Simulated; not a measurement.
```cif
data_structure
_symmetry_space_group_name_H-M 'P 1'
_symmetry_Int_Tables_number 1
_cell_length_a 4.5326
_cell_length_b 4.5326
_cell_length_c 4.5326
_cell_angle_alpha 60.000
_cell_angle_beta 60.000
_cell_angle_gamma 60.000
_cell_volume 65.84
loop_
_atom_site_label
_atom_site_type_symbol
_atom_site_fract_x
_atom_site_fract_y
_atom_site_fract_z
_atom_site_occupancy
Te1 Te 0.72211 0.77134 0.76516 1
Cd1 Cd 0.99487 0.99976 0.02389 1
```

Space group P1; changed on purpose from its base cell (atoms moved at random by about 0.1 A); not relaxed (largest force 0.6 eV/Å).

Theory: Kohn-Sham DFT of a periodic cell, PBEsol0, spin-orbit coupling, built-in PAW.

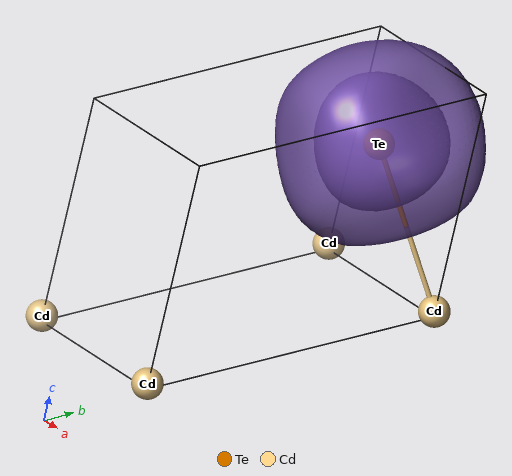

CdTe. Isosurface of the ELF at 0.55 (purple), seen slightly off an axis. Core shells and regions of very low density are left out. Sticks mark near contacts.

Question: Identify the bonds, lone pairs and shells in this picture.

Answer: The surface consists of one region wrapped around Te (its valence shell), counted in one cell of 2 atoms. Any copies at cell faces, edges or corners count once. Profiles from the grid: Cd–Te (2.69 Å): the ELF is about 0.50 at the midpoint. Cd–Te (2.75 Å): the ELF is about 0.50 at the midpoint.

Run time: the PBEsol0 band structure with spin-orbit coupling behind this (2 atoms in its input) took 15 min on 2 threads of Arm Neoverse V2, with a peak memory of 3.4 GiB. Launch command: `dft run input.yaml --threads 2 --pin off --max-ram 5632MiB --backend cpu --events-out ev --progress --plain --runs-dir out`. The host was shared, and the program was a development build.
